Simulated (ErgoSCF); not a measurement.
**C2H6S (dimethyl sulfide) at UB3P86/Turbomole-SVP**

Aim: the energy difference between two shapes of C2H6S (dimethyl sulfide) at UB3P86/Turbomole-SVP, from 2 runs. 

The results are computed with ErgoSCF 3.8.

2 further runs of the same task are left out: 2 that didn't finish.

**Measured values to compare with.**

NIST CCCBDB quotes, for the gas: dipole moment 1.5 D.

How close the calculation comes is told below.

### 1 Starting point

The species is C2H6S (9 atoms), meant as a singlet with charge 0. SMILES: `CSC`. Geometry: relaxed at PBE0-D4/def2-TZVP.

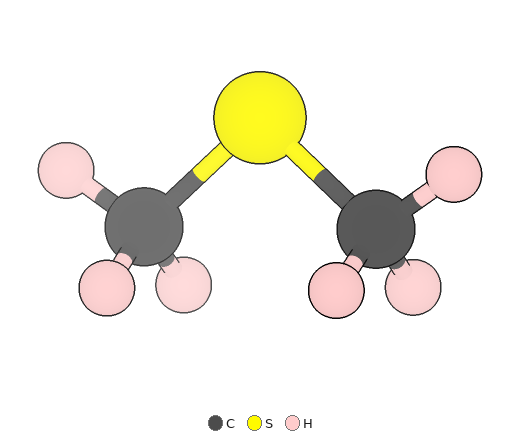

Viewed from a chosen angle; carbon dark grey, sulfur yellow, hydrogen pink.

### 2 A single-point energy at UB3P86/Turbomole-SVP

run.inp reads:

```
# B3P86-G on C2H6S
set_nthreads("env")
scf.max_number_of_iterations = 80
spin_polarization = 0
basis = "Turbomole-SVP"
scf.output_mulliken_pop = 1
scf.force_unrestricted = 1
tmpdir = "."
scf.starting_guess_disturbance = 0.02
XC.type = "LMG"
molecule_inline Angstrom
C  -0.474900 1.046900 -0.732500
S  0.826500 -0.185400 -0.836000
C  0.522600 -1.063400 0.700100
H  -1.461300 0.579200 -0.706700
H  -0.404700 1.666000 -1.627400
H  -0.347400 1.684100 0.145100
H  -0.474300 -1.508800 0.710500
H  1.262800 -1.861300 0.767400
H  0.639300 -0.403800 1.562500
EOF
run "B3P86-G"
```

Launch:

```sh
$ ergo run.inp
```

Output (excerpt; [...] marks lines left out):

```text
[...]
INDF Weighted mixed functional:
[...]
INSC Energy   1 =       -182.99750723567
[...]
INDE PURIFICATION CONVERGED after 39 iterations
[...]
INDE PURIFICATION CONVERGED after 39 iterations
[...]
INDE PURIFICATION CONVERGED after 30 iterations
[...]
INDE E(LUMO) - E(HOMO) <=          0.29929110026 =          8.14412576805 eV
[...]
INSC Energy  20 =       -478.47868009980  ( diff     -0.000000000016371 )
[...]
RESC CONVERGED after  20 iterations.
RESC FINAL ENERGY:       -478.47868009980
RESC FINAL <S2> =          0.00000000000
[...]
INSC SCF: dipole_moment_x [atomic units] =      -0.42232109
INSC SCF: dipole_moment_y [atomic units] =       0.09320331
INSC SCF: dipole_moment_z [atomic units] =       0.43132321
[...]
```

Wall time 78 s (1 thread of AMD EPYC 7R43 (Zen 3), shared host); peak memory 0.26 GiB.

### 3 The distorted shape

input.ego reads:

```
set_nthreads(1)
molecule_inline Angstrom
C     -0.449087     1.014349    -0.683362
S      0.881959    -0.230805    -0.940141
C      0.468833    -1.150373     0.653509
H     -1.426665     0.599854    -0.726537
H     -0.406071     1.724226    -1.579111
H     -0.289809     1.635280     0.118776
H     -0.628250    -1.527881     0.687935
H      1.358033    -1.806176     0.763753
H      0.742658    -0.401772     1.548919
EOF
scf.max_number_of_iterations = 80
scf.starting_guess_disturbance = 0.02
tmpdir = "."
basis = "Turbomole-SVP"
XC.type = "LMG"
scf.output_mulliken_pop = 1
scf.force_unrestricted = 1
run "B3P86-G"
```

Launch:

```sh
$ ergo < input.ego
```

Output (excerpt; [...] marks lines left out):

```text
[...]
INDF Weighted mixed functional:
[...]
INSC Energy   1 =       -182.34471774264
[...]
INDE PURIFICATION CONVERGED after 40 iterations
[...]
INDE PURIFICATION CONVERGED after 40 iterations
[...]
INDE PURIFICATION CONVERGED after 32 iterations
[...]
INDE E(LUMO) - E(HOMO) <=          0.28158971217 =          7.66244645730 eV
[...]
INSC Energy  27 =       -478.45269227999  ( diff      0.000000000000000 )
[...]
RESC CONVERGED after  27 iterations.
RESC FINAL ENERGY:       -478.45269227999
RESC FINAL <S2> =          0.00000000000
[...]
INSC SCF: dipole_moment_x [atomic units] =      -0.38464913
INSC SCF: dipole_moment_y [atomic units] =       0.13073153
INSC SCF: dipole_moment_z [atomic units] =       0.43782012
[...]
```

It took 1.9 min on 1 thread of AMD EPYC 7R43 (Zen 3), shared host; peak memory 0.26 GiB.

### 4 Summary of results

At UB3P86/Turbomole-SVP:

| quantity | value |
| --- | --- |
| first shape: total energy | -478.47868 Eh |
| first shape: dipole moment | 1.55 D |
| distorted shape: total energy | -478.45269 Eh |
| distorted shape: dipole moment | 1.52 D |
| energy change with the atoms displaced | 0.707 eV |

What this shows: With the atoms displaced the energy rises by 0.71 eV (68.2 kJ/mol). The first shape isn't relaxed at this level, so the change isn't measured from a minimum. Mulliken charges (first shape) run from -0.16 on C1 to +0.08 on H5; they depend strongly on the basis. Experiment gives 1.50 D for the dipole moment (NIST CCCBDB), so the computed value is 0.05 D (4 %) too high.
